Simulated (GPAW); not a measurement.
# How AgBr absorbs and reflects light

Aim: the dielectric function of AgBr, and the optical constants that follow from it. The cell comes from an older database entry, whose edges can differ from later determinations, mostly by under a per cent.

Method: DFT, PBE, plane-wave PAW (GPAW data sets), scalar-relativistic, RPA, optical limit, in GPAW 26.7.0.

The database entry behind the starting cell differs from later determinations by our own check (about 0.6 % short of the room-temperature cell), so it need not match the best structure at ambient conditions.

### Step 1. Starting point

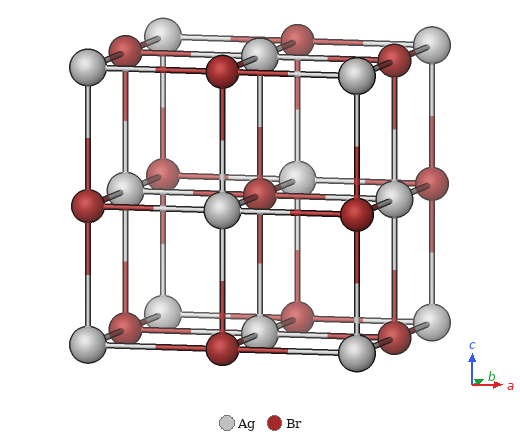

The starting structure, seen slightly off an axis (silver light grey, bromine red). This picture shows the conventional cell, with its axes. Some periodic images of atoms are drawn too.

Structure file:

```cif
data_structure
_symmetry_space_group_name_H-M 'P 1'
_symmetry_Int_Tables_number 1
_cell_length_a 4.0590
_cell_length_b 4.0590
_cell_length_c 4.0590
_cell_angle_alpha 60.000
_cell_angle_beta 60.000
_cell_angle_gamma 60.000
_cell_volume 47.29
loop_
_atom_site_label
_atom_site_type_symbol
_atom_site_fract_x
_atom_site_fract_y
_atom_site_fract_z
_atom_site_occupancy
Ag1 Ag 0.00000 0.00000 0.00000 1
Br2 Br 0.50000 0.50000 0.50000 1
```

### Step 2. Ground state

First the ground state: is it a metal or has it a gap?

This step: DFT, PBE, plane-wave PAW (GPAW data sets), scalar-relativistic, ground state (GPAW 26.7.0).

gs.py reads:

```python
from ase import Atoms
from ase.dft.bandgap import bandgap
from gpaw import GPAW, PW, FermiDirac

atoms = Atoms(['Ag', 'Br'],
              cell=[[0.000000000000, 2.870150000000, 2.870150000000],
                    [2.870150000000, 0.000000000000, 2.870150000000],
                    [2.870150000000, 2.870150000000, 0.000000000000]],
              scaled_positions=[[0.000000000000, 0.000000000000, 0.000000000000],
                                [0.500000000000, 0.500000000000, 0.500000000000]],
              pbc=[True, True, True])
atoms.calc = GPAW(mode=PW(500), xc='PBE', kpts={'size': (7, 7, 7), 'gamma': True},
                  occupations=FermiDirac(0.05), maxiter=150, txt='gs.txt')
print('energy (eV)', atoms.get_potential_energy())
print('Fermi level (eV)', atoms.calc.get_fermi_level())
print('valence electrons', atoms.calc.get_number_of_electrons())
print('gap (eV)', bandgap(atoms.calc, output=None)[0])
print('direct gap (eV)', bandgap(atoms.calc, direct=True, output=None)[0])
atoms.calc.write('gs.gpw')
```

Run with:

```sh
$ OMP_NUM_THREADS=1 python gs.py
```

Numbers of over 12 decimals in the logs are rounded to 6 here.

The log of the run:

```text
__  _  _
 | _ |_)|_||  |
 |__||  | ||/\| - 26.7.0

Versions:
  Python: 3.12.14
  ASE:    3.29.0
  Numpy:  2.5.5
  Scipy:  1.18.1
  Libxc:  7.0.0

Input parameters:
  mode=PW(ecut=500.0),
  kpts=MonkhorstPack(size=(7, 7, 7), gamma=True),
  maxiter=150,
  occupations=Occupations(name='fermi-dirac', width=0.05, fixmagmom=False),
  xc=XC(name='PBE')

Diagonalizing LCAO Hamiltonian
Converting LCAO to pw mode

                Br

       Ag

Atoms  # Å, Bohr magnetons
|   | symbol |        x |        y |        z |    initial magnetic moments |
| 0 |     Ag | 0.000000 | 0.000000 | 0.000000 | ( 0.0000,  0.0000,  0.0000) |
| 1 |     Br | 2.870150 | 2.870150 | 2.870150 | ( 0.0000,  0.0000,  0.0000) |

Unit cell  # Å
| periodic |        x |        y |        z |  lengths |    angles |
|      yes | 0.000000 | 2.870150 | 2.870150 | 4.059005 | 60.000000 |
|      yes | 2.870150 | 0.000000 | 2.870150 | 4.059005 | 60.000000 |
|      yes | 2.870150 | 2.870150 | 0.000000 | 4.059005 | 60.000000 |

Number of symmetries: 48
Symmetry operations  # r_c * U_cc + t_c -> r_c
|    | kind |            matrix            |
|  0 |  σ   |  1, 0, 0,  1, 0,-1,  1,-1, 0 |
|  1 |  C2  |  1, 0, 0,  1,-1, 0,  1, 0,-1 |
|  2 |  E   |  1, 0, 0,  0, 1, 0,  0, 0, 1 |
|  3 |  σ   |  1, 0, 0,  0, 0, 1,  0, 1, 0 |
|  4 |  C4  |  1, 0,-1,  1, 0, 0,  1,-1, 0 |
|  5 |  S6  |  1, 0,-1,  1,-1, 0,  1, 0, 0 |
|  6 |  σ   |  1, 0,-1,  0, 1,-1,  0, 0,-1 |
|  7 |  C3  |  1, 0,-1,  0, 0,-1,  0, 1,-1 |
|  8 |  S6  |  1,-1, 0,  1, 0, 0,  1, 0,-1 |
|  9 |  C4  |  1,-1, 0,  1, 0,-1,  1, 0, 0 |
| 10 |  C3  |  1,-1, 0,  0,-1, 1,  0,-1, 0 |
| 11 |  σ   |  1,-1, 0,  0,-1, 0,  0,-1, 1 |
| 12 |  σ   |  0, 1, 0,  1, 0, 0,  0, 0, 1 |
| 13 |  C4  |  0, 1, 0,  0, 1,-1, -1, 1, 0 |
| 14 |  C3  |  0, 1, 0,  0, 0, 1,  1, 0, 0 |
| 15 |  S6  |  0, 1, 0, -1, 1, 0,  0, 1,-1 |
| 16 |  C2  |  0, 1,-1,  1, 0,-1,  0, 0,-1 |
| 17 |  σ   |  0, 1,-1,  0, 1, 0, -1, 1, 0 |
| 18 |  S4  |  0, 1,-1,  0, 0,-1,  1, 0,-1 |
| 19 |  C4  |  0, 1,-1, -1, 1, 0,  0, 1, 0 |
| 20 |  C3  |  0, 0, 1,  1, 0, 0,  0, 1, 0 |
| 21 |  σ   |  0, 0, 1,  0, 1, 0,  1, 0, 0 |
| 22 |  S6  |  0, 0, 1,  0,-1, 1, -1, 0, 1 |
| 23 |  C4  |  0, 0, 1, -1, 0, 1,  0,-1, 1 |
| 24 |  S4  |  0, 0,-1,  1, 0,-1,  0, 1,-1 |
| 25 |  C3  |  0, 0,-1,  0, 1,-1,  1, 0,-1 |
| 26 |  C2  |  0, 0,-1,  0,-1, 0, -1, 0, 0 |
| 27 |  S6  |  0, 0,-1, -1, 0, 0,  0,-1, 0 |
| 28 |  S4  |  0,-1, 1,  1,-1, 0,  0,-1, 0 |
| 29 |  C4  |  0,-1, 1,  0, 0, 1, -1, 0, 1 |
| 30 |  C2  |  0,-1, 1,  0,-1, 0,  1,-1, 0 |
| 31 |  σ   |  0,-1, 1, -1, 0, 1,  0, 0, 1 |
| 32 |  C3  |  0,-1, 0,  1,-1, 0,  0,-1, 1 |
| 33 |  S6  |  0,-1, 0,  0, 0,-1, -1, 0, 0 |
| 34 |  S4  |  0,-1, 0,  0,-1, 1,  1,-1, 0 |
| 35 |  C2  |  0,-1, 0, -1, 0, 0,  0, 0,-1 |
| 36 |  C2  | -1, 1, 0,  0, 1, 0,  0, 1,-1 |
| 37 |  S6  | -1, 1, 0,  0, 1,-1,  0, 1, 0 |
| 38 |  S4  | -1, 1, 0, -1, 0, 1, -1, 0, 0 |
| 39 |  C3  | -1, 1, 0, -1, 0, 0, -1, 0, 1 |
| 40 |  S6  | -1, 0, 1,  0, 0, 1,  0,-1, 1 |
| 41 |  C2  | -1, 0, 1,  0,-1, 1,  0, 0, 1 |
| 42 |  C3  | -1, 0, 1, -1, 1, 0, -1, 0, 0 |
| 43 |  S4  | -1, 0, 1, -1, 0, 0, -1, 1, 0 |
| 44 |  C2  | -1, 0, 0,  0, 0,-1,  0,-1, 0 |
| 45 |  i   | -1, 0, 0,  0,-1, 0,  0, 0,-1 |
| 46 |  σ   | -1, 0, 0, -1, 1, 0, -1, 0, 1 |
| 47 |  C2  | -1, 0, 0, -1, 0, 1, -1, 1, 0 |

BZ-sampling:
  Number of BZ points: 343
  Number of IBZ points: 20

  Monkhorst-Pack size: [7, 7, 7]
  Monkhorst-Pack shift: [0, 0, 0]

K-points  # in reciprocal-cell coordinates
|     |                                coordinates |     weight |
|   0 | (  0.00000000,   0.00000000,   0.00000000) | 0.00291545 |
|   1 | (  0.14285714,   0.14285714,   0.00000000) | 0.01749271 |
|   2 | (  0.14285714,   0.14285714,   0.14285714) | 0.02332362 |
|   3 | (  0.28571429,   0.14285714,   0.14285714) | 0.03498542 |
|   4 | (  0.28571429,   0.28571429,   0.00000000) | 0.01749271 |
|   5 | (  0.28571429,   0.28571429,   0.14285714) | 0.06997085 |
|   6 | (  0.28571429,   0.28571429,   0.28571429) | 0.02332362 |
|   7 | (  0.42857143,  -0.28571429,  -0.28571429) | 0.03498542 |
|   8 | (  0.42857143,   0.28571429,  -0.42857143) | 0.13994169 |
|   9 | (  0.42857143,   0.28571429,  -0.28571429) | 0.06997085 |
| ... |                                            |            |
|  19 | (  0.42857143,   0.42857143,   0.42857143) | 0.02332362 |

Plane wave coefficients: 1243
Cutoff: 500.0 eV

Spin-components: 1 (collinear spins)
Bands:           16
Projectors:      11
Spin-degeneracy: 2
Datatype:        complex128

Parallelization:
  kpt:    1
  domain: 1
  band:   1

Density:
  Valence electrons: 24.0
  Components: 1
  Grid points: [21 21 21]
  Charge: 0.0  # |e|

Potential:
  Grid points: [21 21 21]

species:
  Ag:
    name:    Silver
    id:
    Z:       47.0
    valence: 17
    core:    30
    charge:  0.0  # [|e|]
    compensation charges:
      type: gauss
      rc: 0.40  # [Å]
      lmax: 2
    cutoffs:
      filter: 2.35  # [Å]
      core: 2.19  # [Å]
    projectors
    | kind |    occ | energy [eV] | rcut [Å] |
    |   5s |  1.000 |      -4.401 |    1.286 |
    |   4p |  6.000 |     -58.577 |    1.328 |
    |   5p |  0.000 |      -0.738 |    1.328 |
    |   4d | 10.000 |      -7.446 |    1.180 |
    |    s |        |      22.811 |    1.286 |
    |    d |        |      19.766 |    1.180 |

    Using partial waves for Ag as LCAO basis

  Br:
    name:    Bromine
    id:
    Z:       35.0
    valence: 7
    core:    28
    charge:  0.0  # [|e|]
    compensation charges:
      type: gauss
      rc: 0.35  # [Å]
      lmax: 2
    cutoffs:
      filter: 1.98  # [Å]
      core: 2.38  # [Å]
    projectors
    | kind |    occ | energy [eV] | rcut [Å] |
    |   4s |  2.000 |     -20.121 |    1.111 |
    |   4p |  5.000 |      -7.861 |    1.111 |
    |    s |        |       7.091 |    1.111 |
    |    p |        |      19.351 |    1.111 |
    |    d |        |       0.000 |    1.111 |

    Using partial waves for Br as LCAO basis

Reference energy: -215500.074083  # eV

eigensolver:
  PPCG
  Converge bands: occupied
  niter=2

density mixing:
  MSR1-Mixer
  Pratt-step length: 0.05
  Maximum mixing coefficient: 0.75
  Old densities: 10
  SVD Regularization: 0.005
  Good broyden scale: 1.0
  Trust region scale: 1.0
  Backstep threshold: 4.0
  History deletion threshold: 6.0
  Fourier metric: weight=20.0, sigma=0.015

occupation numbers:
  Fermi-Dirac:
    width: 0.0500  # eV

poisson solver:
  ecut: 4000.0  # eV

xc functional:
  name: PBE with 2 nearest neighbor stencil

convergence criteria:
- Maximum [total energy] change in last 3 cyles: 0.0005 eV / valence electron
- Maximum integral of absolute [dens]ity change: 0.0001 electrons / valence electron
- Maximum integral of absolute [eigenst]ate change: 4e-08 eV^2 / valence electron
maximum number of iterations: 150

SCF iterations
|iter     |      energy | eigst |  dens |
|iter:   1||   -5.181155 | -0.76 |       |
|iter:   2||   -5.158243 | -2.85 | -1.61 |
|iter:   3||   -5.080914 | -2.04 | -1.65 |
|iter:   4||   -5.080633 | -3.81 | -2.10 |
|iter:   5||   -5.080668c| -4.14 | -2.52 |
|iter:   6||   -5.080708c| -5.66 | -3.14 |
|iter:   7||   -5.080713c| -6.79 | -3.74 |
|iter:   8||   -5.080713c| -7.57c| -4.90c|

Converged in 8 steps
SCF loop duration: 6.585 s (0.823 s/step)
Energy contributions relative to reference atoms: (reference = -215500.074083)

Energy contributions:
  Kinetic:          12.365280
  Coulomb:         -11.739947
  Zero:              0.020745
  External:          0.000000
  Xc:               -5.726781
  Entropy:          -0.000020
  Spinorbit:         0.000000
  ----------------------------
  Free energy:      -5.080723
  Extrapolated:     -5.080713

dipole moment: (-17.528112, -17.528112, -17.528112)  # |e|*Ang

Fermi level: 4.553
Eigenvalues  # (at kpt = [0.000, 0.000, 0.000])
| band index |      eig [eV] | occ [0-2] |
|          0 |       -49.475 |     2.000 |
|        ... |               |           |
|          4 |         1.373 |     2.000 |
|          5 |         1.373 |     2.000 |
|          6 |         1.373 |     2.000 |
|          7 |         1.375 |     2.000 |
|          8 |         1.375 |     2.000 |
|          9 |         2.213 |     2.000 |
|         10 |         2.213 |     2.000 |
|         11 |         2.213 |     2.000 |
|         12 |         4.828 |     0.008 |
|         13 |        14.096 |     0.000 |
|         14 |        14.096 |     0.000 |
|         15 |        14.096 |     0.000 |

Gap: 0.729 eV
Transition (v -> c):
  (s=0, k=19, n=11, [0.43, 0.43, 0.43]) -> (s=0, k=0, n=12, [0.00, 0.00, 0.00])
Direct/indirect transitions are different
Direct gap: 2.615 eV
Transition at: (s=0, k=0, n=11, [0.00, 0.00, 0.00])

--- standard output ---
energy (eV) -5.080713
Fermi level (eV) 4.552958
valence electrons 24.0
gap (eV) 0.729254
direct gap (eV) 2.615016
```

The job ended after 8.4 s (1 thread of Arm Neoverse V1, shared host; peak memory 0.14 GiB).

Numbers from this step:

| Quantity | Value |
| --- | --- |
| energy | -5.081 eV |
| Fermi energy | 4.553 eV |
| gap on the k-mesh | 0.7293 eV |
| direct gap on the mesh | 2.615 eV |
| electrons | 24 |

There is a gap, 0.73 eV on this mesh (points off the mesh can give less), so no carriers' term is needed.

### Step 3. Bands for the response

The response needs many more empty bands than the density does.

This step: DFT, PBE, plane-wave PAW (GPAW data sets), scalar-relativistic, bands at fixed density (GPAW 26.7.0).

nscf.py reads:

```python
from ase.dft.bandgap import bandgap
from gpaw import GPAW, FermiDirac

calc = GPAW('gs.gpw').fixed_density(kpts={'size': (10, 10, 10), 'gamma': True}, nbands=54, convergence={'bands': 48},
                                    occupations=FermiDirac(0.001), txt='nscf.txt')
print('gap (eV)', bandgap(calc, output=None)[0])
print('direct gap (eV)', bandgap(calc, direct=True, output=None)[0])
print('top band over the Fermi level (eV)', min(calc.get_eigenvalues(kpt=k)[47] for k in range(len(calc.get_ibz_k_points()))) - calc.get_fermi_level())
calc.write('full.gpw', mode='all')
```

Run with:

```sh
$ OMP_NUM_THREADS=1 python nscf.py
```

The log of the run:

```text
Diagonalizing LCAO Hamiltonian
Converting LCAO to pw mode
convergence criteria:
- Maximum integral of absolute [eigenst]ate change: 4e-08 eV^2 / valence electron
maximum number of iterations: 150

SCF iterations
|iter     |      energy | eigst |  dens |
|iter:   1||             | +3.69 |       |
|iter:   2||             | +2.37 |       |
|iter:   3||             | +1.22 |       |
|iter:   4||             | -0.23 |       |
|iter:   5||             | -1.33 |       |
|iter:   6||             | -2.51 |       |
|iter:   7||             | -3.37 |       |
|iter:   8||             | -4.53 |       |
|iter:   9||             | -5.34 |       |
|iter:  10||             | -6.48 |       |
|iter:  11||             | -7.14 |       |
|iter:  12||             | -7.58c|       |
SCF steps: 12
  __  _  _
 | _ |_)|_||  |
 |__||  | ||/\| - 26.7.0

Versions:
  Python: 3.12.14
  ASE:    3.29.0
  Numpy:  2.5.5
  Scipy:  1.18.1
  Libxc:  7.0.0

Input parameters:
  mode=PW(ecut=500.0),
  convergence={'bands': 48},
  gpts=array([21, 21, 21]),
  kpts=MonkhorstPack(size=(10, 10, 10), gamma=True),
  maxiter=150,
  nbands=54,
  occupations=Occupations(name='fermi-dirac', width=0.001, fixmagmom=False),
  parallel={},
  xc=XC(name='PBE')

--- standard output ---
gap (eV) 0.655294
direct gap (eV) 2.615016
top band over the Fermi level (eV) 41.518521
```

It took 74 s on 1 thread; peak memory 0.2 GiB.

Numbers from this step:

| Property | Result |
| --- | --- |
| gap on the k-mesh | 0.6553 eV |

(Continued in part 2 of 2.)

[Machine, clock and banner lines and Python warnings are left out of the logs.]

[Logs are printed without paths, hosts, clocks, repeated set-up lines and the standing remarks that a program may print on its own settings, such as how far it seeks lower states.]

[Hosts, paths, dates, database ids (printed as entryN), source tags and the programs' standing remarks are cut or masked in the printed files.]
